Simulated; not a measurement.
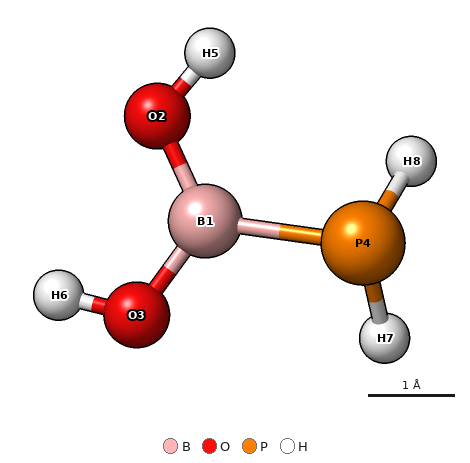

Fig. 1: The input geometry (ball-and-stick view, seen at a tilt; atoms are numbered from 1 in the order of the input).

Single-point calculation, with input and output: BPH4O2

System: BPH4O2.
Method: RKS B97M-V/def2-TZVPP.

The geometry comes from this level: PBE0-D4/def2-TZVP.

**The input**
```yaml
crystal:
  periodic: [false, false, false]
  atoms:
    - {symbol: B, position_ang: [-1.249084, 0.090863, -0.018639]}
    - {symbol: O, position_ang: [-0.799250, -0.552514, -1.136239]}
    - {symbol: O, position_ang: [-2.577151, 0.348990, 0.084793]}
    - {symbol: P, position_ang: [-0.082487, 0.781812, 1.368589]}
    - {symbol: H, position_ang: [0.144847, -0.716009, -1.149457]}
    - {symbol: H, position_ang: [-3.067813, 0.031865, -0.680929]}
    - {symbol: H, position_ang: [-0.886012, 0.361816, 2.456109]}
    - {symbol: H, position_ang: [0.781947, -0.343713, 1.419150]}
basis:
  gaussian: {orbitals: def2-TZVPP}
hamiltonian: {xc: {name: B97M-V}}
```

Machine: 8 threads of Arm Neoverse V1, 23 GiB of memory available, shared host.

Command:
```bash
dft run in.yaml --threads 8 --pin off --events-out ev --progress --plain --max-ram 19148MiB
```

**Log**
```
Functional definition: B97M-V
  name "B97M-V"
  cite "Mardirossian & Head-Gordon, J. Chem. Phys. 142, 074111 (2015) doi:10.1063/1.4907719"
  cite "Becke, J. Chem. Phys. 107, 8554 (1997) doi:10.1063/1.475007"
  cite "Vydrov & Van Voorhis, J. Chem. Phys. 133, 244103 (2010) doi:10.1063/1.3521275"
  # Of w^i u^j: cxij and so on, Table III.
  parameter cx00 = 1.000
  parameter cx01 = 1.308
  parameter cx02 = 1.901
  parameter cx10 = 0.416
  parameter cx11 = 3.070
  parameter css00 = 1.000
  parameter css02 = -1.855
  parameter css10 = -5.668
  parameter css32 = -20.497
  parameter css42 = -20.364
  parameter cos00 = 1.000
  parameter cos01 = 1.573
  parameter cos03 = -6.298
  parameter cos10 = 2.535
  parameter cos32 = -6.427
  parameter b = 6.0
  parameter c = 0.01
  gx(w, u) = cx00 + cx01*u + cx02*u^2 + (cx10 + cx11*u)*w
  gss(w, u) = css00 + css02*u^2 + css10*w + (css32*w^3 + css42*w^4)*u^2
  gos(w, u) = cos00 + cos01*u + cos03*u^3 + cos10*w + cos32*w^3*u^2
  exchange = spin_sum(e_x_unif_s*gx(b97_w, b97_u_x))
  correlation = spin_sum(e_c_pw_mod_same_spin*gss(b97_w, b97_u_same))
      + integral(e_c_pw_mod_opposite_spin*gos(b97_w_opposite, b97_u_opposite)) + vv10(b, c)
994 factors; their error is unknown
mean field evaluation 1: about -14118.1831 eV, gradient 6.9e1 eV
mean field evaluation 2: about -14101.3900 eV, gradient 1.2e2 eV
mean field evaluation 4: about -14126.2845 eV, gradient 3.9e0 eV
mean field evaluation 8: about -14126.3046 eV, gradient 3.1e-1 eV
mean field evaluation 16: about -14126.3048 eV, gradient 1.0e-4 eV
mean field -14126.30475164 eV, -519.1321244693 hartree, gradient 2.5e-5 eV, S^2 0.000000; 0 other end points of the search recorded, 0 dependent functions left out
reference -14126.30480688 eV, -519.1321264995 hartree; 20, 20 occupied and 171, 171 virtual orbitals, 994 factors
Total energy: -14126.30480688 eV, -519.1321264995 hartree
```

**Summary**

| quantity | value |
| --- | --- |
| outcome | converged |
| total energy | −14126.3048 eV |
| SCF solution under orbital rotations | stable |
| wall time | 2.4 s (CPU time 17 s) |
| peak memory | 0.53 GiB |
